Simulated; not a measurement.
# C₅H₈: a spread of methods and bases, part 2 of 2

Gaussian basis; the settings change from run to run. Earlier steps stand in the parts before.

### 7 revPBE/def2-mTZVP

Set apart from the defaults: finite nuclei.

The input, in.yaml:

```yaml
crystal:
  periodic: [false, false, false]
  atoms:
    - {symbol: C, position_ang: [-1.208111, 1.737683, -1.349812]}
    - {symbol: C, position_ang: [-0.469666, 0.944905, -0.831657]}
    - {symbol: C, position_ang: [0.408644, -0.023482, -0.186246]}
    - {symbol: C, position_ang: [0.661360, 0.358413, 1.271753]}
    - {symbol: C, position_ang: [-0.159983, -1.437052, -0.304362]}
    - {symbol: H, position_ang: [-1.858940, 2.441246, -1.812013]}
    - {symbol: H, position_ang: [1.368314, 0.003845, -0.717481]}
    - {symbol: H, position_ang: [1.353791, -0.350514, 1.731731]}
    - {symbol: H, position_ang: [-0.272889, 0.342548, 1.837478]}
    - {symbol: H, position_ang: [1.087406, 1.359705, 1.349182]}
    - {symbol: H, position_ang: [-0.318065, -1.712812, -1.347943]}
    - {symbol: H, position_ang: [-1.118920, -1.506812, 0.213992]}
    - {symbol: H, position_ang: [0.527059, -2.157702, 0.145368]}
basis:
  gaussian: {orbitals: def2-mTZVP, nuclear_model: gaussian}
hamiltonian: {xc: {name: revPBE}}
```

Launch:

```sh
$ dft run in.yaml --threads 4 --pin off --events-out ev --progress --plain --max-ram 10444MiB
```

The log of the run:

```text
Functional definition: revPBE
  name "revPBE"
  cite "Zhang & Yang, Phys. Rev. Lett. 80, 890 (1998) doi:10.1103/PhysRevLett.80.890"
  cite "Perdew, Burke & Ernzerhof, Phys. Rev. Lett. 77, 3865 (1996) doi:10.1103/PhysRevLett.77.3865"
  parameter kappa = 1.245
  parameter beta = 0.06672455060314922
  exchange = pbe_x(kappa = kappa, mu = beta*pi^2/3)
  correlation = pbe_c(beta = beta)
1272 factors; their error is unknown
mean field evaluation 1: about -5297.8615 eV, gradient 8.0e1 eV
mean field evaluation 2: about -5275.0787 eV, gradient 1.2e2 eV
mean field evaluation 4: about -5312.9356 eV, gradient 1.9e1 eV
mean field evaluation 8: about -5313.7259 eV, gradient 1.9e-1 eV
mean field evaluation 16: about -5313.6465 eV, gradient 2.1e-4 eV
mean field -5313.64650053 eV, -195.2729071754 hartree, gradient 4.9e-5 eV, S^2 0.000000; 0 other end points of the search recorded, 0 dependent functions left out
reference -5313.64655765 eV, -195.2729092747 hartree; 19, 19 occupied and 100, 100 virtual orbitals, 1272 factors
Total energy: -5313.64655765 eV, -195.2729092747 hartree
```

It took 0.95 s on 4 threads of Arm Neoverse V1, shared host.

### 8 B97M-V/pcseg-2

This run has finite nuclei.

Changes to in.yaml since step 7:

```diff
@@ -17,3 +17,4 @@
 basis:
-  gaussian: {orbitals: def2-mTZVP, nuclear_model: gaussian}
-hamiltonian: {xc: {name: revPBE}}
+  gaussian: {orbitals: pcseg-2, nuclear_model: gaussian}
+hamiltonian: {xc: {name: B97M-V}}
+output: {forces: true}
```

Same command.

The log of the run (excerpt; [...] marks lines left out):

```text
Functional definition: B97M-V
  name "B97M-V"
  cite "Mardirossian & Head-Gordon, J. Chem. Phys. 142, 074111 (2015) doi:10.1063/1.4907719"
  cite "Becke, J. Chem. Phys. 107, 8554 (1997) doi:10.1063/1.475007"
  cite "Vydrov & Van Voorhis, J. Chem. Phys. 133, 244103 (2010) doi:10.1063/1.3521275"
  # Of w^i u^j: cxij and so on, Table III.
[...]
  gx(w, u) = cx00 + cx01*u + cx02*u^2 + (cx10 + cx11*u)*w
  gss(w, u) = css00 + css02*u^2 + css10*w + (css32*w^3 + css42*w^4)*u^2
  gos(w, u) = cos00 + cos01*u + cos03*u^3 + cos10*w + cos32*w^3*u^2
[...]
      + integral(e_c_pw_mod_opposite_spin*gos(b97_w_opposite, b97_u_opposite)) + vv10(b, c)
1216 factors; their error is unknown
[...]
mean field -5315.71620460 eV, -195.3489673972 hartree, gradient 1.5e-5 eV, S^2 0.000000; 0 other end points of the search recorded, 0 dependent functions left out
[...]
Atom 3 at     0.661360     0.358413     1.271753 Å, force     0.031954     0.021957     0.124438 eV/Å
Atom 4 at    -0.159983    -1.437052    -0.304362 Å, force    -0.035454    -0.125300    -0.004847 eV/Å
Atom 5 at    -1.858940     2.441246    -1.812013 Å, force     0.218405    -0.233968     0.152628 eV/Å
Atom 6 at     1.368314     0.003845    -0.717481 Å, force    -0.169106    -0.018275     0.108963 eV/Å
Atom 7 at     1.353791    -0.350514     1.731731 Å, force    -0.146236     0.148434    -0.087880 eV/Å
Atom 8 at    -0.272889     0.342548     1.837478 Å, force     0.190017     0.002584    -0.114698 eV/Å
Atom 9 at     1.087406     1.359705     1.349182 Å, force    -0.094707    -0.218372    -0.004576 eV/Å
Atom 10 at    -0.318065    -1.712812    -1.347943 Å, force     0.028046     0.050081     0.231015 eV/Å
Atom 11 at    -1.118920    -1.506812     0.213992 Å, force     0.195192     0.013837    -0.104770 eV/Å
Atom 12 at     0.527059    -2.157702     0.145368 Å, force    -0.148286     0.144032    -0.091793 eV/Å
Dipole moment:     0.095153    -0.105464     0.070565 e Å
```

It took 11 s on 4 threads of Arm Neoverse V1, shared host; peak memory 0.39 GiB.

Largest force 0.355 eV/Å, dipole 0.76 D.

### 9 PBEsol/6-31G*

This run has atoms shaken by 0.15 Å, a point charge of 0.50 e beside it.

The input, in.yaml:

```yaml
crystal:
  periodic: [false, false, false]
  atoms:
    - {symbol: C, position_ang: [-1.270262, 1.737457, -1.409436]}
    - {symbol: C, position_ang: [-0.248685, 1.196028, -0.644430]}
    - {symbol: C, position_ang: [0.409060, -0.321073, -0.094167]}
    - {symbol: C, position_ang: [0.496962, 0.369257, 1.408067]}
    - {symbol: C, position_ang: [-0.358604, -1.183682, -0.008124]}
    - {symbol: H, position_ang: [-1.831797, 2.529076, -1.744130]}
    - {symbol: H, position_ang: [1.259077, -0.391038, -0.716321]}
    - {symbol: H, position_ang: [1.253494, -0.287401, 1.881410]}
    - {symbol: H, position_ang: [-0.249049, 0.319704, 1.761933]}
    - {symbol: H, position_ang: [1.345845, 1.577721, 1.335145]}
    - {symbol: H, position_ang: [-0.531155, -1.739674, -1.261397]}
    - {symbol: H, position_ang: [-1.113554, -1.744457, 0.199664]}
    - {symbol: H, position_ang: [0.692779, -2.210641, 0.000790]}
basis:
  gaussian: {orbitals: "6-31G*", point_charges: [{charge: 0.50, position_ang: [4.358, -0.879, 0.270]}]}
hamiltonian: {xc: {name: PBEsol}}
output: {forces: true}
```

Launched as before.

The log of the run (excerpt; [...] marks lines left out):

```text
Functional definition: PBEsol
  name "PBEsol"
  cite "Perdew et al., Phys. Rev. Lett. 100, 136406 (2008) doi:10.1103/PhysRevLett.100.136406"
  cite "Perdew, Burke & Ernzerhof, Phys. Rev. Lett. 77, 3865 (1996) doi:10.1103/PhysRevLett.77.3865"
  parent pbesol
[...]
1179 factors; their error is unknown
[...]
mean field -5269.62206500 eV, -193.6550390106 hartree, gradient 1.3e-5 eV, S^2 0.000000; 0 other end points of the search recorded, 0 dependent functions left out
[...]
reference -5269.62209282 eV, -193.6550400330 hartree; 19, 19 occupied and 72, 72 virtual orbitals, 1179 factors
Total energy: -5269.62209282 eV, -193.6550400330 hartree
Atom 0 at    -1.270262     1.737457    -1.409436 Å, force     7.684148    -5.058933     5.584871 eV/Å
Atom 1 at    -0.248685     1.196028    -0.644430 Å, force    -6.036701     0.842315    -5.121791 eV/Å
[...]
Atom 3 at     0.496962     0.369257     1.408067 Å, force    24.517677     2.191871   -10.748289 eV/Å
Atom 4 at    -0.358604    -1.183682    -0.008124 Å, force    -6.949319   -21.201449    -6.431288 eV/Å
Atom 5 at    -1.831797     2.529076    -1.744130 Å, force    -1.473231     2.035400    -0.847562 eV/Å
Atom 6 at     1.259077    -0.391038    -0.716321 Å, force     1.577321     0.242172    -0.346150 eV/Å
Atom 7 at     1.253494    -0.287401     1.881410 Å, force    -0.319036    -0.082337     0.778106 eV/Å
Atom 8 at    -0.249049     0.319704     1.761933 Å, force   -19.224585    -0.179892     9.212894 eV/Å
Atom 9 at     1.345845     1.577721     1.335145 Å, force    -3.185305    -3.219068     0.389372 eV/Å
Atom 10 at    -0.531155    -1.739674    -1.261397 Å, force     0.295207     1.392592     1.947935 eV/Å
Atom 11 at    -1.113554    -1.744457     0.199664 Å, force    -5.712299    -2.196266     3.433260 eV/Å
Atom 12 at     0.692779    -2.210641     0.000790 Å, force    -2.618122     1.253992     0.830288 eV/Å
Dipole moment:    -0.127133    -0.258874     0.071525 e Å
```

Wall time 0.95 s (4 threads of Arm Neoverse V1, shared host).

Largest force 26.860 eV/Å, dipole 1.43 D.

### 10 r2SCAN0/aug-cc-pVDZ

Set apart from the defaults: charge +1, multiplicity 2.

The input, in.yaml:

```yaml
crystal:
  periodic: [false, false, false]
  atoms:
    - {symbol: C, position_ang: [-1.208111, 1.737683, -1.349812]}
    - {symbol: C, position_ang: [-0.469666, 0.944905, -0.831657]}
    - {symbol: C, position_ang: [0.408644, -0.023482, -0.186246]}
    - {symbol: C, position_ang: [0.661360, 0.358413, 1.271753]}
    - {symbol: C, position_ang: [-0.159983, -1.437052, -0.304362]}
    - {symbol: H, position_ang: [-1.858940, 2.441246, -1.812013]}
    - {symbol: H, position_ang: [1.368314, 0.003845, -0.717481]}
    - {symbol: H, position_ang: [1.353791, -0.350514, 1.731731]}
    - {symbol: H, position_ang: [-0.272889, 0.342548, 1.837478]}
    - {symbol: H, position_ang: [1.087406, 1.359705, 1.349182]}
    - {symbol: H, position_ang: [-0.318065, -1.712812, -1.347943]}
    - {symbol: H, position_ang: [-1.118920, -1.506812, 0.213992]}
    - {symbol: H, position_ang: [0.527059, -2.157702, 0.145368]}
basis:
  gaussian: {orbitals: aug-cc-pVDZ}
total_charge: 1
magnetization: {spin_polarized: true, initial_magnetization: 1}
hamiltonian: {xc: {name: r2SCAN0}}
output: {forces: true}
```

The command is unchanged.

The log of the run (excerpt; [...] marks lines left out):

```text
Functional definition: r2SCAN0
  name "r2SCAN0"
  cite "Bursch, Neugebauer, Ehlert & Grimme, J. Chem. Phys. 156, 134105 (2022) doi:10.1063/5.0086040"
  cite "Furness, Kaplan, Ning, Perdew & Sun, J. Phys. Chem. Lett. 11, 8208 (2020) doi:10.1021/acs.jpclett.0c02405"
  cite "Furness, Kaplan, Ning, Perdew & Sun, J. Phys. Chem. Lett. 11, 9248 (2020) doi:10.1021/acs.jpclett.0c03077"
  parent r2scan
[...]
1670 factors; their error is unknown
[...]
mean field -5300.52135962 eV, -194.7905671438 hartree, gradient 1.7e-8 eV, S^2 0.754587; 2 other end points of the search recorded, 0 dependent functions left out
[...]
reference -5300.52138030 eV, -194.7905679038 hartree; 19, 18 occupied and 168, 169 virtual orbitals, 1670 factors
Total energy: -5300.52138030 eV, -194.7905679038 hartree
Atom 0 at    -1.208111     1.737683    -1.349812 Å, force    -2.831580     3.041334    -1.988493 eV/Å
[...]
Atom 3 at     0.661360     0.358413     1.271753 Å, force     0.266971     0.574243     0.349261 eV/Å
Atom 4 at    -0.159983    -1.437052    -0.304362 Å, force    -0.195962    -0.438071    -0.539557 eV/Å
Atom 5 at    -1.858940     2.441246    -1.812013 Å, force    -0.283334     0.312613    -0.208466 eV/Å
Atom 6 at     1.368314     0.003845    -0.717481 Å, force     0.359785     0.200451    -0.415280 eV/Å
Atom 7 at     1.353791    -0.350514     1.731731 Å, force    -0.003778    -0.033425    -0.181432 eV/Å
Atom 8 at    -0.272889     0.342548     1.837478 Å, force    -0.053204    -0.058291    -0.056387 eV/Å
Atom 9 at     1.087406     1.359705     1.349182 Å, force     0.067700     0.033229     0.098097 eV/Å
Atom 10 at    -0.318065    -1.712812    -1.347943 Å, force    -0.001795    -0.118529    -0.035231 eV/Å
Atom 11 at    -1.118920    -1.506812     0.213992 Å, force     0.007802     0.075012     0.060758 eV/Å
Atom 12 at     0.527059    -2.157702     0.145368 Å, force     0.085893     0.162856    -0.009050 eV/Å
Dipole moment:    -0.276477     0.491485    -0.415672 e Å
```

Run time: 49 s. Hardware: 4 threads of Arm Neoverse V1, shared host; peak memory 0.91 GiB.

Largest force 6.422 eV/Å, ⟨S²⟩ 0.755.

### 11 All runs side by side

```csv
level,charge,multiplicity,geometry,functions,energy (eV),time
PBE0/def2-TZVPD,0,1,relaxed,257,-5309.263,4.4 s
B2PLYP/ANO-RCC-VTZP,0,3,relaxed,262,-5307.192,87 s
RPA/def2-mTZVP,0,1,relaxed,119,-5307.006,1.2 s
wB97X-V/cc-pVDZ,0,1,shaken,110,-5290.066,3.9 s
B97/pcseg-2,-1,2,shaken,262,-5302.125,7 s
revPBE/def2-mTZVP,0,1,relaxed,119,-5313.647,0.95 s
B97M-V/pcseg-2,0,1,relaxed,262,-5315.716,11 s
PBEsol/6-31G*,0,1,"shaken, point charge",91,-5269.622,0.95 s
r2SCAN0/aug-cc-pVDZ,1,2,relaxed,187,-5300.521,49 s
```

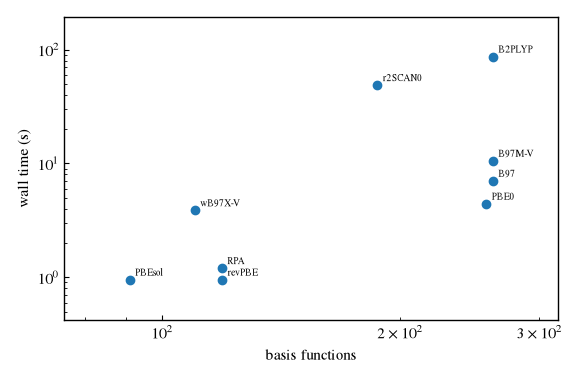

Wall time against the number of basis functions (shared host).

### 12 What came out

The summary covers parts 1 to 2.

| quantity | value |
| --- | --- |
| runs | 9 |
| quickest | revPBE/def2-mTZVP, 0.95 s |
| slowest | B2PLYP/ANO-RCC-VTZP, 87 s |
| spread of total energies, same state and geometry | 8.7 eV |
| dipole, same state and geometry | 0.76 to 0.80 D |

In words: B2PLYP/ANO-RCC-VTZP took 91 times as long as revPBE/def2-mTZVP. The jobs differ in tasks and options as well as level. The totals spread over 9 eV; they can't be compared across methods or bases. At the PBE0-D4/def2-TZVP geometry and in the same state, runs without warnings or point charges leave forces up to 0.35 eV/Å (B97M-V/pcseg-2).
